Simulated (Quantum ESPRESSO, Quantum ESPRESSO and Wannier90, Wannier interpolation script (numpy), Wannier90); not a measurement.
## FeCo: anisotropy of the anomalous Hall effect

The moments of FeCo are set along different axes. Does the Hall vector follow them, and does its size change?

Calculated with Quantum ESPRESSO and Wannier90; PBE, plane waves, spinors with spin–orbit coupling; Wannier interpolation.

### 1. Starting point

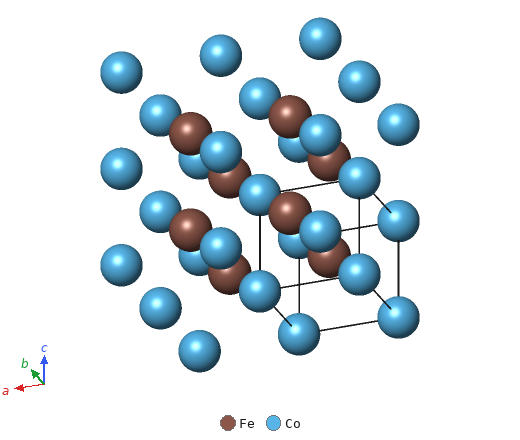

The cell as given, from a free direction (iron brown, cobalt blue). 2×2×2 cells are drawn. Some periodic images of atoms are drawn too.

The cell is taken from the Crystallography Open Database. 

### 2. Self-consistent run, Quantum ESPRESSO

Anomalous and spin Hall currents need spin–orbit coupling here, so the states are spinors from the start. The run fixes the density and the energy scale for the windows of the Wannier step. With the coupling on, the direction of the moments lowers the symmetry and decides which components may be finite.

Starting order: parallel moments, majority spin along (0.00, 0.00, 1.00).

The input, scf.in:

```
&control
  calculation = 'scf', prefix = 'w', outdir = './tmp', pseudo_dir = './pseudo'
/
&system
  ibrav = 0, nat = 2, ntyp = 2
  ecutwfc = 82
  occupations = 'smearing', smearing = 'fd', degauss = 0.003675
  nbnd = 55
  noncolin = .true., lspinorb = .true.
  starting_magnetization(1) = 0.262, angle1(1) = 0.0000, angle2(1) = 0.0000
  starting_magnetization(2) = 0.176, angle1(2) = 0.0000, angle2(2) = 0.0000
/
&electrons
  conv_thr = 1e-09, mixing_beta = 0.4, mixing_mode = 'plain', electron_maxstep = 100
/
CELL_PARAMETERS angstrom
 2.85700000 0.00000000 0.00000000
 0.00000000 2.85700000 0.00000000
 0.00000000 0.00000000 2.85700000
ATOMIC_SPECIES
 Fe 1.0 Fe.upf
 Co 1.0 Co.upf
ATOMIC_POSITIONS crystal
 Fe 0.50000000 0.50000000 0.50000000
 Co 0.00000000 0.00000000 0.00000000
K_POINTS automatic
 7 7 7 0 0 0
```

Run with:

```bash
$ OMP_NUM_THREADS=1 mpirun -n 4 pw.x -nk 4 -in scf.in > scf.out
```

Log:

```text
[excerpt: banner, timings and solver notes left out]
Program PWSCF v.7.5 starts
     bravais-lattice index     =            0
     lattice parameter (alat)  =       5.3989  a.u.
     unit-cell volume          =     157.3719 (a.u.)^3
     number of atoms/cell      =            2
     number of atomic types    =            2
     number of electrons       =        33.00
     number of Kohn-Sham states=           55
[...]
Called by *egterg:
     Called by h_psi:
                                        0.00s GPU  (     424 calls)
     General routines
     Parallel routines
=------------------------------------------------------------------------------=
   JOB DONE.
=------------------------------------------------------------------------------=
=------------------------------------------------------------------------------=
   JOB DONE.
=------------------------------------------------------------------------------=
[key lines of the parts left out:]
total magnetization       =    -0.00    -0.00     4.55 Bohr mag/cell
!    total energy              =    -556.69030473 Ry
the Fermi energy is    18.4146 ev
convergence has been achieved in  12 iterations
```

Wall time 20 s (4 MPI ranks of Intel Xeon 6975P-C (Granite Rapids), shared host).

This step gave:

```
Fermi energy           : 18.41 eV
magnetization          : 0, 0, 4.55 μB
absolute magnetization : 4.89 μB
```

The run ends ferromagnetic, in the typed pattern.

### 3. States on the Wannier mesh

This interface needs every point of a uniform mesh, without symmetry, and many empty states for the outer window.

The input, nscf.in:

```
&control
  calculation = 'nscf', prefix = 'w', outdir = './tmp', pseudo_dir = './pseudo', verbosity = 'low'
/
&system
  ibrav = 0, nat = 2, ntyp = 2
  ecutwfc = 82
  occupations = 'smearing', smearing = 'fd', degauss = 0.003675
  nbnd = 90
  noncolin = .true., lspinorb = .true.
  starting_magnetization(1) = 0.262, angle1(1) = 0.0000, angle2(1) = 0.0000
  starting_magnetization(2) = 0.176, angle1(2) = 0.0000, angle2(2) = 0.0000
  nosym = .true., noinv = .true.
/
&electrons
  conv_thr = 1e-09, mixing_beta = 0.4, mixing_mode = 'plain', electron_maxstep = 100, diago_full_acc = .true.
/
CELL_PARAMETERS angstrom
 2.85700000 0.00000000 0.00000000
 0.00000000 2.85700000 0.00000000
 0.00000000 0.00000000 2.85700000
ATOMIC_SPECIES
 Fe 1.0 Fe.upf
 Co 1.0 Co.upf
ATOMIC_POSITIONS crystal
 Fe 0.50000000 0.50000000 0.50000000
 Co 0.00000000 0.00000000 0.00000000
K_POINTS crystal
125
 0.0000000000 0.0000000000 0.0000000000 0.00800000
 0.0000000000 0.0000000000 0.2000000000 0.00800000
 0.0000000000 0.0000000000 0.4000000000 0.00800000
 ... (the rest of the uniform mesh)
```

Run with:

```bash
$ OMP_NUM_THREADS=1 mpirun -n 4 pw.x -nk 4 -in nscf.in > nscf.out
```

Log:

```text
[excerpt: banner, timings and solver notes left out]
[banner, memory and clock lines left out]
     bravais-lattice index     =            0
     lattice parameter (alat)  =       5.3989  a.u.
     unit-cell volume          =     157.3719 (a.u.)^3
     number of atoms/cell      =            2
     number of atomic types    =            2
     number of electrons       =        33.00
     number of Kohn-Sham states=           90
     kinetic-energy cutoff     =      82.0000  Ry
     charge density cutoff     =     328.0000  Ry
[...]
new r_m :   0.3572 (alat units)  1.9287 (a.u.) for type    2
     The potential is recalculated from file :
     ./tmp/w.save/charge-density
     Starting wfcs are   40 randomized atomic wfcs +   50 random wfcs
     Band Structure Calculation
     End of band structure calculation
     Number of k-points >= 100: set verbosity='high' to print the bands.
     the Fermi energy is    18.4036 ev
     (compare with:    18.4146 eV, computed in scf)
     XML data file, pseudopotentials, collected wavefunctions
                                        0.00s GPU  (    1167 calls)
                                        0.00s GPU  (    1167 calls)
```

The job ended after 67 s (4 MPI ranks).

### 4. The interface to Wannier90

Overlaps between neighbouring points give spreads and the position operator; the spin matrices serve the spin current.

The input, pw2wan.in:

```
&inputpp
  outdir = './tmp', prefix = 'w', seedname = 'w'
  write_mmn = .true., write_amn = .true., write_spn = .true., spn_formatted = .true.
/
```

Run with:

```bash
$ OMP_NUM_THREADS=1 mpirun -n 4 pw2wannier90.x -in pw2wan.in > pw2wannier90.out
```

Log:

```text
[excerpt: banner, timings and solver notes left out]
[banner, memory and clock lines left out]
     Reading nscf_save data
     ./tmp/w.save/
     IMPORTANT: XC functional enforced from input :
     Exchange-correlation= PBE
                           (   1   4   3   4   0   0   0)
     Any further DFT definition will be discarded
     Please, verify this is what you really want
     Reading collected, re-writing distributed wavefunctions
      Spin CASE ( non-collinear )
  Wannier mode is: standalone
  -----------------
  *** Reading nnkp
  -----------------
[...]
0.500000    0.500000    0.500000  1  1  1    1.000000
[... cut ...]
  *** Compute  A projections
  Number of local k points =      125
  AMN calculated
  ---------------
  *** Compute  M
  ---------------
  Number of local k points =      125
  MMN calculated
  ------------------
  *** Compute  Spin
  ------------------
  Number of local k points =      125
  SPIN calculated
  *** Orbital terms are not computed
  *** SHC terms are not computed
  ----------------
  *** Write bands
  ----------------
  *** Plot info is not printed
  *** Parity info is not printed
  ------------
  *** Stop pp
  ------------
     Internal routines:
     Internal routines:
```

It took 19 s on 4 MPI ranks.

### 5. Subspace and localisation

Wannier90 first disentangles the subspace, then fixes the gauge.

The input, w.win:

```
num_wann = 36
num_bands = 74
exclude_bands = 1-16
dis_win_max = 68.38
dis_froz_max = 21.41
dis_num_iter = 200
dis_conv_tol = 1e-7
dis_mix_ratio = 0.8
num_iter = 200
conv_tol = 1e-6
conv_window = 4
num_print_cycles = 50
guiding_centres = true
spinors = true
spn_formatted = true
write_u_matrices = true
begin projections
f=0.500000,0.500000,0.500000:s;p;d
f=0.000000,0.000000,0.000000:s;p;d
end projections
begin unit_cell_cart
ang
 2.85700000 0.00000000 0.00000000
 0.00000000 2.85700000 0.00000000
 0.00000000 0.00000000 2.85700000
end unit_cell_cart
begin atoms_frac
Fe 0.50000000 0.50000000 0.50000000
Co 0.00000000 0.00000000 0.00000000
end atoms_frac
mp_grid = 5 5 5
begin kpoints
 0.0000000000 0.0000000000 0.0000000000
 0.0000000000 0.0000000000 0.2000000000
 0.0000000000 0.0000000000 0.4000000000
 ... (the rest of the uniform mesh)
end kpoints
```

Run with:

```bash
$ OMP_NUM_THREADS=1 mpirun -n 4 wannier90.x w > wannier90.out
```

Log:

```text
[excerpt: banners, tables of k-points and intermediate centres left out]
                                    SYSTEM
                                    ------
                              Lattice Vectors (Ang)
                    a_1     2.857000   0.000000   0.000000
                    a_2     0.000000   2.857000   0.000000
                    a_3     0.000000   0.000000   2.857000
                   Unit Cell Volume:      23.32012  (Ang^3)
                        Reciprocal-Space Vectors (Ang^-1)
                    b_1     2.199225   0.000000   0.000000
[...]
 All done: wannier90 exiting
```

Read from the output:

```
gauge-invariant spread : 19.67 Å²
diagonal spread        : 0.003129 Å²
off-diagonal spread    : 4.621 Å²
total spread           : 24.29 Å²
```

Interpolated by postw90 (geninterp) along a path through the zone, the model misses the run's bands near the Fermi energy by 21 meV r.m.s. (164 meV at most).

### 6. Sums over the zone

Now the model is summed over the zone. Several meshes show the convergence; the finer ones use the symmetry of the state to skip equivalent points.

A script takes Wannier90's subspace and gauge as they are, with no iterations of its own, and reads the exact spin matrices. Pairs of states closer than 0.02 eV are damped in the spin and orbital sums (the key broadening serves the optics alone). Meshes are rounded to multiples of the Wannier mesh, and the results are averaged over the point group, which imposes its zeros and equalities. The key l_leaves_out drops the listed p shells from the orbital operator. Vectors are given as (σ_yz, σ_zx, σ_xy). The axis is that of the majority spin, which the programs print as a positive magnetization (up less down electrons); the magnetic moment of electrons points against their spin, so papers that count along it give the other sign.

The input, berry.in:

```
seed = w
model = wannier90
reduce_mesh = true
fermi_energy = 18.41456
temperature = 100
threads = 4
electrons = 17
moments = -0.000 -0.000 2.872  0.000 0.000 1.821
meshes = 35 35 35  75 75 75  110 110 110
outer_window = 9.12 68.38
frozen_window = 9.12 21.41
l_leaves_out = 2 5  # p shells of the metals
broadening = 0.05
plane = -0.5 -0.5 -0.0  1 0 0  0 1 0
plane_points = 61
node_window = 0.2
node_mesh = 14
```

Run with:

```bash
$ python berry.py berry.in
```

Log:

```text
Wannier interpolation of Berry-phase quantities

 bands 74, functions 36, k-points 125 (5 5 5), neighbours 6
 states in the outer window: 64 to 73; frozen: 20 to 24
 subspace: Omega_I = 19.6681 A^2 [...]; least singular value of the projections 2.53e-01; [...]; share on the trial orbitals 0.9804
 total spread 24.2925 A^2
   n      centre (A)                     spread (A^2)
   1    0.8447    1.4117    1.3999     0.7851
   2    1.4244    1.4285    0.8060     0.8014
   3    1.4080    1.4193    2.0224     0.7913
   4    2.0499    1.4347    1.4260     0.8011
   5    2.0177    1.4276    1.4317     0.7867
   6    0.8070    1.4302    1.4338     0.8010
[...]
sums are averaged over 16 operations of the point group (8 with time reversal)
 Fermi level of the model for 17 electrons at 100 K: 18.4154 eV (+1 meV from the typed one)
 model ready after 19 s

 anomalous Hall conductivity at the Fermi level (S/cm)
   mesh            T = 0: yz          zx          xy    |  T: yz          zx          xy       seconds   points summed
   35   35   35          0.0         0.0      -197.7  |         0.0         0.0      -219.7      27.8     42875
   75   75   75          0.0         0.0      -244.7  |         0.0         0.0      -166.3      23.2     36000
  110  110  110          0.0         0.0      -245.9  |         0.0         0.0      -230.6      79.3    117000
 mesh 35 35 35: spin Hall z:xy x:yz y:zx      -9.9     558.3     726.0; orbital    1683.0    1622.2    1618.1; Nernst   0.000   0.000   0.120
 mesh 75 75 75: spin Hall z:xy x:yz y:zx      -3.2     671.3     842.6; orbital    1657.9    1626.6    1585.9; Nernst   0.000   0.000  -0.659
 mesh 110 110 110: spin Hall z:xy x:yz y:zx     -11.4     548.4     678.4; orbital    1668.4    1641.0    1600.7; Nernst   0.000   0.000   0.188
 largest part removed by the averaging on the shifted mesh 35 35 35 (noise of model and mesh): ahc 1, shc 39, ohc 48

 at the Fermi level, T = 100 K: states below 17.000, density of states 1.231 /eV a cell
 anomalous Nernst conductivity yz zx xy (A/(m K)):     0.000     0.000     0.188
 plasma energies xx yy zz (eV):    6.469    6.469    6.399
 spin moment of the model (muB):    0.000    0.000    4.628
 orbital moment about the atoms (muB):   0.0000   0.0000   0.1465
 spin Hall conductivity ((hbar/e) S/cm); rows current, columns field
   x         0.0        0.0        0.0
             0.0        0.0      548.4
             0.0     -678.4        0.0
   y         0.0        0.0     -548.4
             0.0        0.0        0.0
           678.4        0.0        0.0
   z         0.0      -11.4        0.0
            11.4        0.0        0.0
             0.0        0.0        0.0
 orbital (atom-centred) Hall conductivity ((hbar/e) S/cm); rows current, columns field
   x         0.0        0.0        0.0
             0.0        0.0     1641.0
             0.0    -1600.7        0.0
   y         0.0        0.0    -1641.0
             0.0        0.0        0.0
          1600.7        0.0        0.0
   z         0.0     1668.4        0.0
         -1668.4        0.0        0.0
             0.0        0.0        0.0
[...]
curvature map on 61 x 61 points: largest |Omega| x y z (A^2)        0.5        0.8        3.0

 touching points of neighbouring bands within 0.2 eV: 10 found (6 s; the search isn't exhaustive)
    k (fractional)              lower band  E-EF (eV)  Chern number
  -0.1439   0.4388  -0.0005       19      -0.001 line or unresolved
   0.0098   0.3933   0.0001       19      -0.078 line or unresolved
   0.3994  -0.0095   0.0000       19      -0.098 line or unresolved
  -0.3421   0.0364   0.0001       19       0.117 line or unresolved
   0.0109  -0.3829   0.0002       19      -0.042 line or unresolved
   0.4371  -0.1202   0.0000       19      -0.053 line or unresolved
  -0.0006   0.0001   0.4376       20      -0.168 line or unresolved
   0.2064   0.4422  -0.0004       19       0.163 line or unresolved
   0.4363   0.0535   0.0000       19      -0.166 line or unresolved
  -0.0093   0.4076  -0.0001       19      -0.123 line or unresolved

 done after 161 s
```

It took 2.7 min on 4 threads; peak memory 0.6 GiB; 9.9 min of CPU time.

The model follows the run's bands within 1.5 eV of the Fermi energy to 21 meV r.m.s. and 164 meV at worst, inside the 50 and 400 meV that were set as limits.

On the meshes from coarse to fine the Hall conductivity along the spin axis at 100 K reads -220, -166 and -231 S/cm. The last step changes it by about 28 %, so the sum is not converged.

On the meshes from coarse to fine the spin Hall component z:xy at 100 K reads -10, -3 and -11 (hbar/e) S/cm. The value is small, and the last step changes it by about 8.

T = 100 K, mesh [110, 110, 110]. Anomalous Hall conductivity, xy against shift of the Fermi energy, zero at the neutral filling:

| shift of the Fermi energy (eV) | anomalous Hall conductivity, xy (S/cm) |
| --- | --- |
| -1.50 | 1073 |
| -1.25 | -373 |
| -1.00 | -474 |
| -0.75 | -20.3 |
| -0.50 | -122 |
| -0.25 | -170 |
| 0.00 | -231 |
| 0.25 | 14.6 |
| 0.50 | -746 |
| 0.75 | 29.5 |
| 1.00 | -478 |
| 1.25 | 89.2 |
| 1.50 | -98.9 |

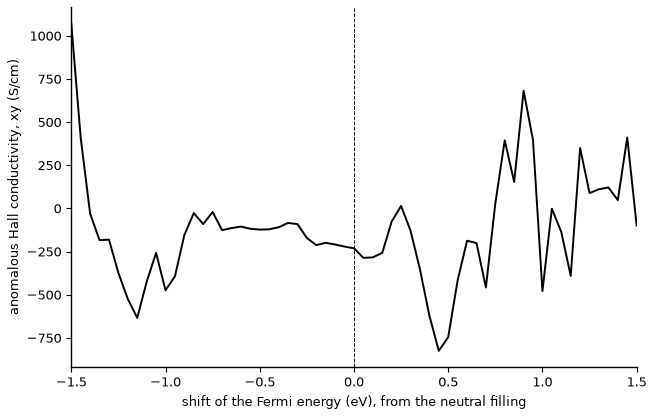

Anomalous Hall conductivity, xy against shift of the Fermi energy.

T = 100 K, mesh [110, 110, 110]. The spin Hall conductivity, z:xy by shift of the Fermi energy, zero at the neutral filling:

| shift of the Fermi energy (eV) | spin Hall conductivity, z:xy ((hbar/e) S/cm) |
| --- | --- |
| -1.4 | 113 |
| -1.2 | 115 |
| -1.0 | 191 |
| -0.8 | 27.9 |
| -0.6 | 21.1 |
| -0.4 | 34.7 |
| -0.2 | -27.1 |
| 0.0 | -11.4 |
| 0.2 | 160 |
| 0.4 | -38.3 |
| 0.6 | 159 |
| 0.8 | 590 |
| 1.0 | 242 |
| 1.2 | 51.7 |
| 1.4 | 198 |

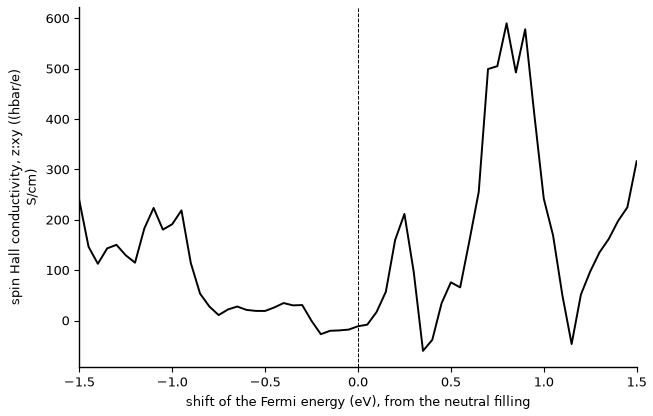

Spin Hall conductivity, z:xy, plotted against shift of the Fermi energy.

### 7. The state with spin–orbit coupling, Quantum ESPRESSO

The moments are set along another axis, and the chain is run anew.

Starting order: parallel moments, majority spin along (0.58, 0.58, 0.58).

scf.in, as its differences from that of step 2:

```diff
@@ -9,4 +9,4 @@
   noncolin = .true., lspinorb = .true.
-  starting_magnetization(1) = 0.262, angle1(1) = 0.0000, angle2(1) = 0.0000
-  starting_magnetization(2) = 0.176, angle1(2) = 0.0000, angle2(2) = 0.0000
+  starting_magnetization(1) = 0.262, angle1(1) = 54.7356, angle2(1) = 45.0000
+  starting_magnetization(2) = 0.176, angle1(2) = 54.7356, angle2(2) = 45.0000
 /
```

Run with:

```bash
$ OMP_NUM_THREADS=1 mpirun -n 4 pw.x -nk 4 -in scf.in > scf.out
```

Log:

```text
[excerpt: banner, timings and solver notes left out]
[banner, memory and clock lines left out]
     bravais-lattice index     =            0
     lattice parameter (alat)  =       5.3989  a.u.
     unit-cell volume          =     157.3719 (a.u.)^3
     number of atoms/cell      =            2
     number of atomic types    =            2
     number of electrons       =        33.00
[...]
xc contribution           =     -91.64714473 Ry
     ewald contribution        =    -367.21606944 Ry
     total magnetization       =     2.63     2.63     2.63 Bohr mag/cell
     absolute magnetization    =     4.89 Bohr mag/cell
     convergence has been achieved in  12 iterations
     XML data file, charge density, pseudopotentials, collected wavefunctions
                                        0.00s GPU  (     455 calls)
                                        0.00s GPU  (     455 calls)
[key lines of the parts left out:]
!    total energy              =    -556.69030471 Ry
the Fermi energy is    18.4146 ev
```

The job ended after 23 s (4 MPI ranks; 90 s of CPU time).

Read from the output:

```yaml
fermi_energy: 18.41 eV
magnetization: 2.63, 2.63, 2.63 μB
absolute_magnetization: 4.89 μB
```

The run ends ferromagnetic, in the typed pattern.

### 8. Wannier90

Wannier90 is run for this member, with up to 200 localisation steps.

w.win, as its differences from that of step 5:

```diff
@@ -3,3 +3,3 @@
 exclude_bands = 1-16
-dis_win_max = 68.38
+dis_win_max = 68.37
 dis_froz_max = 21.41
```

Run with:

```bash
$ OMP_NUM_THREADS=1 mpirun -n 4 wannier90.x w > wannier90.out
```

Log:

```text
[excerpt: banners, tables of k-points and intermediate centres left out]
                                    SYSTEM
                                    ------
                              Lattice Vectors (Ang)
                    a_1     2.857000   0.000000   0.000000
                    a_2     0.000000   2.857000   0.000000
                    a_3     0.000000   0.000000   2.857000
                   Unit Cell Volume:      23.32012  (Ang^3)
                        Reciprocal-Space Vectors (Ang^-1)
                    b_1     2.199225   0.000000   0.000000
[...]
 All done: wannier90 exiting
```

This step gave:

```yaml
gauge_invariant_spread: 19.67 Å²
diagonal_spread: 0.003234 Å²
off_diagonal_spread: 4.611 Å²
total_spread: 24.28 Å²
```

Interpolated by postw90 (geninterp) along a path through the zone, the model misses the run's bands near the Fermi energy by 20 meV r.m.s. (163 meV at most).

(Continued in part 2 of 2.)

[Logs and program files are shortened in this print: banners, set-up blocks, solver, clock and traceback lines can be left out without a mark of their own.]

[Logs are printed without paths, hosts, clocks, repeated set-up lines and the standing remarks that a program may print on its own settings, such as how far it seeks lower states.]

[Hosts, paths, dates, database ids (printed as entryN), source tags and the programs' standing remarks are cut or masked in the printed files.]

[Where a cell is said to come from a database of computed structures, the database is the Materials Project.]

[Lattice constants of own cells that a recipe calls measured were typed without a cited source.]
